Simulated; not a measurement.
**Run report: CH3GaO, geometry relaxation**

The run: geometry relaxation of CH3GaO. Method and program: RKS PBE0-D4/def2-TZVP.

Figures and captions count atoms from 1; the log counts them from 0 in places.

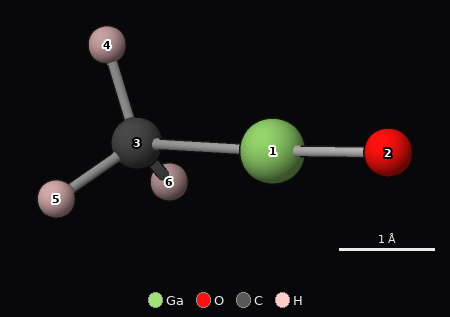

Fig. 1: The input geometry (ball-and-stick view, seen at a tilt; atoms are numbered from 1 in the order of the input). Sticks mark near contacts. Bond lengths as drawn: C–Ga 1.92 Å, C–H 1.09 Å and Ga–O 1.64 Å.

### Input
```yaml
crystal:
  periodic: [false, false, false]
  atoms:
    - {symbol: Ga, position_ang: [-0.937026, 1.420989, -1.106982]}
    - {symbol: O, position_ang: [-0.192761, 2.138790, -2.385777]}
    - {symbol: C, position_ang: [-1.861347, 0.617486, 0.377758]}
    - {symbol: H, position_ang: [-2.860307, 1.044647, 0.470687]}
    - {symbol: H, position_ang: [-1.305250, 0.799578, 1.298054]}
    - {symbol: H, position_ang: [-1.943378, -0.458457, 0.219842]}
basis:
  gaussian: {orbitals: def2-TZVP}
hamiltonian: {xc: pbe0, dispersion: d4}
relax: {f_tol: 0.005, max_steps: 200}
```

Command:
```bash
dft run in.yaml --threads 8 --pin off --events-out ev --progress --plain --max-ram 19148MiB
```

### What the program printed
```
Functional definition: PBE0
  name "PBE0"
  cite "Adamo & Barone, J. Chem. Phys. 110, 6158 (1999) doi:10.1063/1.478522"
  cite "Perdew, Burke & Ernzerhof, Phys. Rev. Lett. 77, 3865 (1996) doi:10.1103/PhysRevLett.77.3865"
  parent pbe
  parameter a = 0.25
  parameter kappa = 0.804
  parameter beta = 0.06672455060314922
  exchange = (1 - a)*pbe_x(kappa = kappa, mu = beta*pi^2/3) + a*exact_x
  correlation = pbe_c(beta = beta)
876 factors; their error is unknown
mean field evaluation 1: about -55486.8340 eV, gradient 8.6e1 eV
mean field evaluation 2: about -55365.0725 eV, gradient 2.0e2 eV
mean field evaluation 4: about -55500.5533 eV, gradient 1.5e1 eV
mean field evaluation 8: about -55501.0795 eV, gradient 1.1e-1 eV
mean field evaluation 16: about -55501.2638 eV, gradient 1.5e-3 eV
mean field -55501.26375207 eV, -2039.6338227807 hartree, gradient 2.4e-5 eV, S^2 0.000000; 0 other end points of the search recorded, 0 dependent functions left out
the calculation of the forces begins
reference -55501.26377821 eV, -2039.6338237414 hartree; 24, 24 occupied and 104, 104 virtual orbitals, 876 factors
relax step   1: F+E_penalty+E_count = -55501.33297197 eV  Δ(F+E_penalty+E_count) = +0.000e0 eV  max|allowed force component| = 8.252e-2 eV/Å  Δτ_max = 0.0000 Å  (28 SCF iters, accepted)
these checks for a lower state are left out or cut short: starts, cluster_reference, orbital_swaps, neighbouring_geometries, increment
876 factors; their error is unknown
mean field -55501.26476311 eV, -2039.6338599358 hartree, gradient 1.7e-5 eV, S^2 0.000000; 0 other end points of the search recorded, 0 dependent functions left out
the calculation of the forces begins
reference -55501.26478923 eV, -2039.6338608958 hartree; 24, 24 occupied and 104, 104 virtual orbitals, 876 factors
relax step   2: F+E_penalty+E_count = -55501.33399323 eV  Δ(F+E_penalty+E_count) = -1.021e-3 eV  max|allowed force component| = 3.420e-2 eV/Å  Δτ_max = 0.0096 Å  (32 SCF iters, accepted)
these checks for a lower state are left out or cut short: starts, cluster_reference, orbital_swaps, neighbouring_geometries, increment
876 factors; their error is unknown
mean field evaluation 32: about -55501.2651 eV, gradient 1.8e-5 eV
mean field -55501.26512658 eV, -2039.6338732930 hartree, gradient 1.8e-5 eV, S^2 0.000000; 0 other end points of the search recorded, 0 dependent functions left out
the calculation of the forces begins
reference -55501.26515268 eV, -2039.6338742524 hartree; 24, 24 occupied and 104, 104 virtual orbitals, 876 factors
relax step   3: F+E_penalty+E_count = -55501.33436747 eV  Δ(F+E_penalty+E_count) = -3.742e-4 eV  max|allowed force component| = 2.433e-3 eV/Å  Δτ_max = 0.0114 Å  (31 SCF iters, accepted)
```

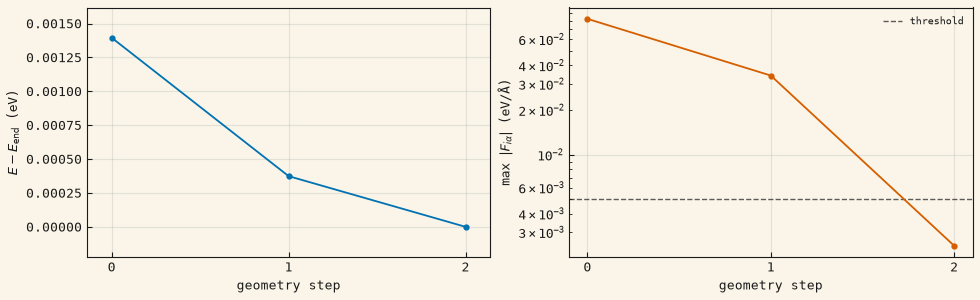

Fig. 2: Progress of the relaxation, step by step (the first geometry is step 0 here and step 1 in the log).

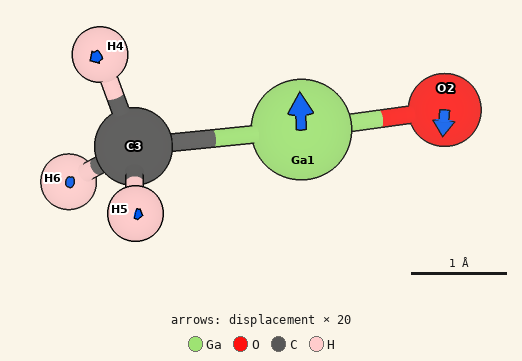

Fig. 3: The starting structure with the displacements as blue arrows, magnified 20 times (ball-and-stick view, seen at a tilt). The two geometries are laid on each other by the best rigid fit. The energy falls by 0.001 eV in 2 geometry steps. Largest force component: 0.083 eV/Å at the start, 0.0024 eV/Å at the end. Ga1 moves most after the best rigid fit: 0.021 Å. Largest moves by element: Ga 0.021 Å, O 0.015 Å, H 0.007 Å, C 0.001 Å. (Atoms are counted from 1 in the order of the input.)

```
876 factors; their error is unknown
mean field -55501.26512658 eV, -2039.6338732930 hartree, gradient 2.2e-5 eV, S^2 0.000000; 1 other end points of the search recorded, 0 dependent functions left out
the calculation of the forces begins
reference -55501.26515268 eV, -2039.6338742524 hartree; 24, 24 occupied and 104, 104 virtual orbitals, 876 factors
Total energy: -55501.33439357 eV, -2039.6364188081 hartree
Atom 0 at    -0.954204     1.432543    -1.110529 Å, force     0.000256     0.001713    -0.002158 eV/Å
Atom 1 at    -0.181426     2.129759    -2.381728 Å, force     0.001035    -0.000376    -0.000170 eV/Å
Atom 2 at    -1.860731     0.617218     0.377686 Å, force    -0.000641     0.000191     0.000149 eV/Å
Atom 3 at    -2.860888     1.040427     0.475935 Å, force    -0.002060     0.000220     0.000955 eV/Å
Atom 4 at    -1.301918     0.801313     1.295747 Å, force     0.001502     0.000685     0.001953 eV/Å
Atom 5 at    -1.940902    -0.458227     0.216472 Å, force    -0.000093    -0.002433    -0.000729 eV/Å
Dipole moment:    -0.549356    -0.495437     0.903438 e Å
```

### Trajectory as extended XYZ (Å, eV, eV/Å), 3 frames, from step=1 to step=3
```
6
Properties=species:S:1:pos:R:3:forces:R:3 step=1 energy=-55501.33297
Ga   -0.9370    1.4210   -1.1070   -0.0566   0.0825  -0.0636
O    -0.1928    2.1388   -2.3858    0.0054  -0.0538   0.0600
C    -1.8613    0.6175    0.3778    0.0651  -0.0442   0.0144
H    -2.8603    1.0446    0.4707    0.0078   0.0115  -0.0185
H    -1.3053    0.7996    1.2981   -0.0094   0.0047   0.0060
H    -1.9434   -0.4585    0.2198   -0.0124  -0.0007   0.0017
6
Properties=species:S:1:pos:R:3:forces:R:3 step=2 energy=-55501.33399
Ga   -0.9449    1.4263   -1.1086   -0.0201   0.0342  -0.0285
O    -0.1894    2.1359   -2.3843    0.0034  -0.0259   0.0285
C    -1.8596    0.6162    0.3782    0.0319  -0.0198   0.0048
H    -2.8579    1.0450    0.4689   -0.0067   0.0006   0.0031
H    -1.3048    0.7993    1.2991   -0.0041   0.0057  -0.0038
H    -1.9434   -0.4596    0.2202   -0.0044   0.0052  -0.0041
6
Properties=species:S:1:pos:R:3:forces:R:3 step=3 energy=-55501.33437
Ga   -0.9542    1.4325   -1.1105    0.0003   0.0017  -0.0022
O    -0.1814    2.1298   -2.3817    0.0010  -0.0004  -0.0002
C    -1.8607    0.6172    0.3777   -0.0006   0.0002   0.0001
H    -2.8609    1.0404    0.4759   -0.0021   0.0002   0.0010
H    -1.3019    0.8013    1.2957    0.0015   0.0007   0.0020
H    -1.9409   -0.4582    0.2165   -0.0001  -0.0024  -0.0007
```

### Key numbers

```json
{"quantity": "outcome", "value": "converged"}
{"quantity": "total energy", "value": "−55501.3344 eV"}
{"quantity": "mean-field energy", "value": "−55501.2652 eV"}
{"quantity": "dispersion energy", "value": "−0.0692 eV"}
{"quantity": "SCF solution under orbital rotations", "value": "stable"}
{"quantity": "largest force (length of the vector) at the end", "value": "0.003 eV/Å"}
{"quantity": "dipole moment", "value": "5.61 D"}
{"quantity": "hardware", "value": "8 threads of Arm Neoverse V2, 23 GiB of memory available, shared host"}
{"quantity": "wall time", "value": "2.4 s (CPU time 15 s)"}
{"quantity": "peak memory", "value": "0.52 GiB"}
```
